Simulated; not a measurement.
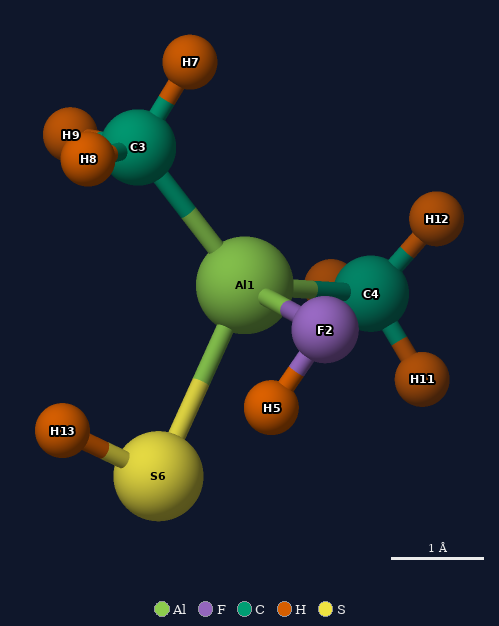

**Figure 1.** The structure (ball-and-stick view, seen at a tilt; atoms are numbered from 1 in the order of the input). Sticks mark near contacts.

## C2H8AlFS: single-point calculation

System: C2H8AlFS.
Method: RKS PBE0-D4/def2-TZVPP.

The geometry is the product side of a reaction. The reaction was set up to form Al1–S6 and F2–H5 and to break Al1–F2 and H5–S6 (atoms counted from 1 in the order of the input); sticks are drawn by distance alone. The geometry comes from this level: PBE0-D4/def2-TZVP.

**Input file**
```yaml
crystal:
  periodic: [false, false, false]
  atoms:
    - {symbol: Al, position_ang: [0.027793, -0.012318, 0.100567]}
    - {symbol: F, position_ang: [1.270259, 1.451300, 0.524892]}
    - {symbol: C, position_ang: [-0.522411, 0.239491, -1.749612]}
    - {symbol: C, position_ang: [0.799120, -1.615982, 0.884206]}
    - {symbol: H, position_ang: [0.485068, 1.742407, 1.144918]}
    - {symbol: S, position_ang: [-1.208165, 1.218215, 1.649906]}
    - {symbol: H, position_ang: [0.253064, -0.098014, -2.444427]}
    - {symbol: H, position_ang: [-0.737563, 1.286292, -1.981612]}
    - {symbol: H, position_ang: [-1.425286, -0.337304, -1.973761]}
    - {symbol: H, position_ang: [0.089979, -2.449117, 0.854999]}
    - {symbol: H, position_ang: [1.085971, -1.469118, 1.929092]}
    - {symbol: H, position_ang: [1.692624, -1.936252, 0.339108]}
    - {symbol: H, position_ang: [-1.810753, 1.980400, 0.721625]}
basis:
  gaussian: {orbitals: def2-TZVPP}
hamiltonian: {xc: pbe0, dispersion: d4}
output: {orbitals: {seedname: orbitals}}
```

Hardware: 8 threads of Arm Neoverse V1, 23 GiB of memory available, shared host.

Launched with:
```bash
dft run in.yaml --threads 8 --pin off --events-out ev --progress --plain --max-ram 19148MiB
```

**The program's output**
```
Functional definition: PBE0
  name "PBE0"
  cite "Adamo & Barone, J. Chem. Phys. 110, 6158 (1999) doi:10.1063/1.478522"
  cite "Perdew, Burke & Ernzerhof, Phys. Rev. Lett. 77, 3865 (1996) doi:10.1103/PhysRevLett.77.3865"
  parent pbe
  parameter a = 0.25
  parameter kappa = 0.804
  parameter beta = 0.06672455060314922
  exchange = (1 - a)*pbe_x(kappa = kappa, mu = beta*pi^2/3) + a*exact_x
  correlation = pbe_c(beta = beta)
1603 factors; their error is unknown
mean field evaluation 1: about -22334.5627 eV, gradient 7.5e1 eV
mean field evaluation 2: about -22330.2943 eV, gradient 8.1e1 eV
mean field evaluation 4: about -22346.5084 eV, gradient 4.8e0 eV
mean field evaluation 8: about -22346.5494 eV, gradient 5.1e-2 eV
mean field evaluation 16: about -22346.5703 eV, gradient 5.2e-5 eV
mean field -22346.57033276 eV, -821.2213126797 hartree, gradient 5.2e-5 eV, S^2 0.000000; 0 other end points of the search recorded, 0 dependent functions left out
reference -22346.57036716 eV, -821.2213139438 hartree; 29, 29 occupied and 260, 260 virtual orbitals, 1603 factors
Total energy: -22346.79535221 eV, -821.2295819920 hartree
```

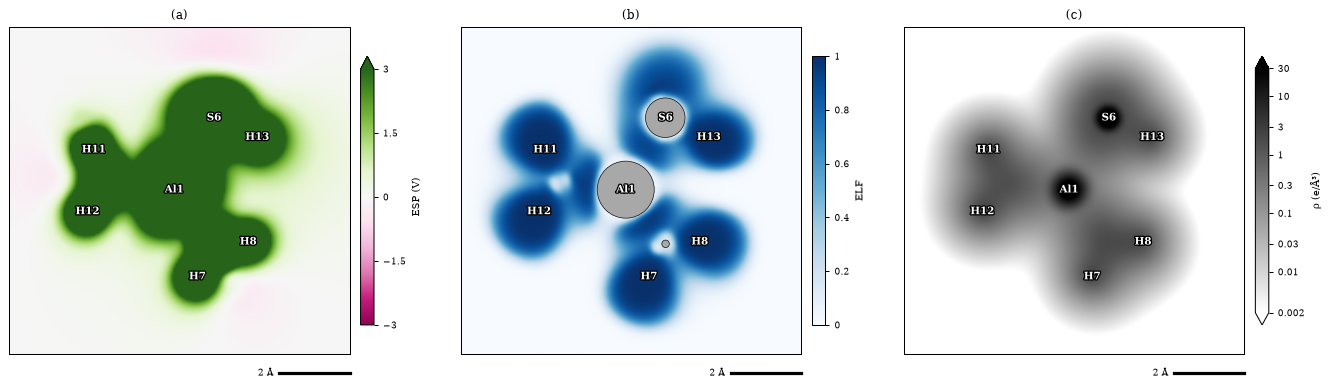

**Figure 2.** (a) molecular electrostatic potential; (b) electron localisation function; (c) electron density on the plane of atoms Al1, S6 and H13. Grey discs, where drawn, cover atomic cores. S–H (1.34 Å): ρ is about 1.5 e/Å³ halfway; the ELF climbs to about 1 towards the hydrogen, as it does in any bond to H.

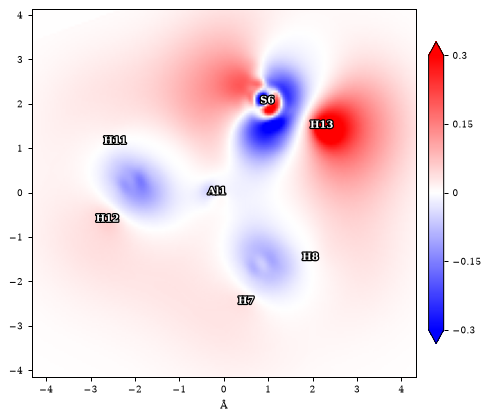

**Figure 3.** One frontier orbital on the plane of atoms Al1, S6 and H13 (values in Å⁻³ᐟ²; the overall sign is arbitrary). The LUMO, at 0.33 eV. By Hirshfeld shares it lies mainly on S6 (30 %), H13 (25 %) and Al1 (15 %).

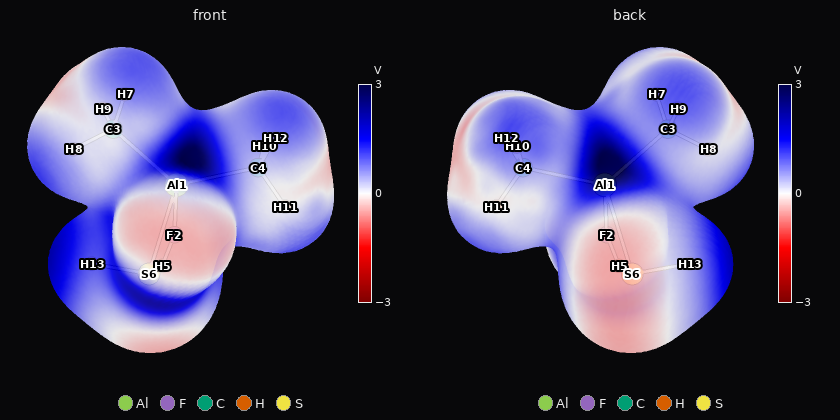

**Figure 4.** The electrostatic potential painted on the density surface at 0.004 e/bohr³, seen face on and from behind; the colour scale runs from red (negative) to blue (positive).

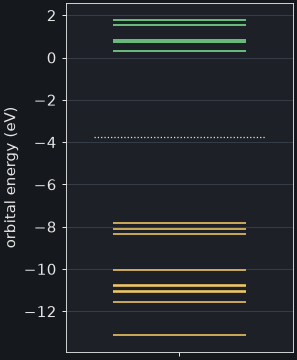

**Figure 5.** Orbital energies near the frontier; the dotted line parts filled from empty levels, and levels within 0.02 eV of each other stand side by side. Highest filled −7.83 eV, lowest empty 0.33 eV, 8.16 eV apart.

**Key numbers**

- outcome: converged
- total energy: −22346.7954 eV
- mean-field energy: −22346.5704 eV
- dispersion energy: −0.2250 eV
- SCF solution under orbital rotations: stable
- HOMO: −7.83 eV
- LUMO: 0.33 eV
- wall time: 2.7 s (CPU time 19 s)
- peak memory: 0.85 GiB
